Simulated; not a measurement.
# The crystal structure of SrFeO₃

SrFeO₃ (space group P4/mmm, No. 123), a = 3.910 Å and c = 3.857 Å. Cell and atoms were relaxed with RPBE.

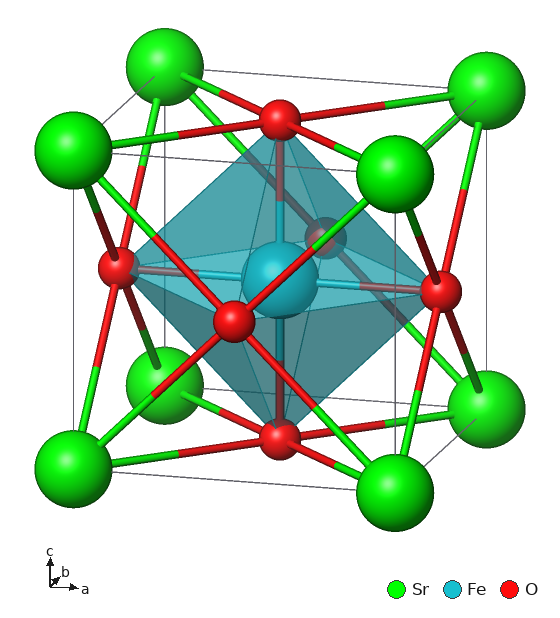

The Fe atoms sit inside the shaded polyhedra. Thin lines mark the conventional cell.

Around each Sr lie twelve O, at the corners of a cuboctahedron, 2.75–2.76 Å away. Each Fe has six O neighbours, 1.93–1.95 Å away, at the corners of an octahedron. The SrO₁₂ cuboctahedra share faces and corners with one another. The FeO₆ octahedra share corners with one another. Each O is bound to two Fe and four Sr. The bonds link all atoms into one three-dimensional net.

The conventional cell holds 1 formula unit in 59.0 Å³, which makes a density of 5.39 g/cm³. Whether SrFeO₃ takes this structure at room conditions isn't tested here.

Measured cost: 48 s on 8 threads of Arm Neoverse V2, shared host (cell relaxation, RPBE, spin-polarised, SrFeO3, 10 atoms, k-mesh 4×8×8, cutoff 420 eV).
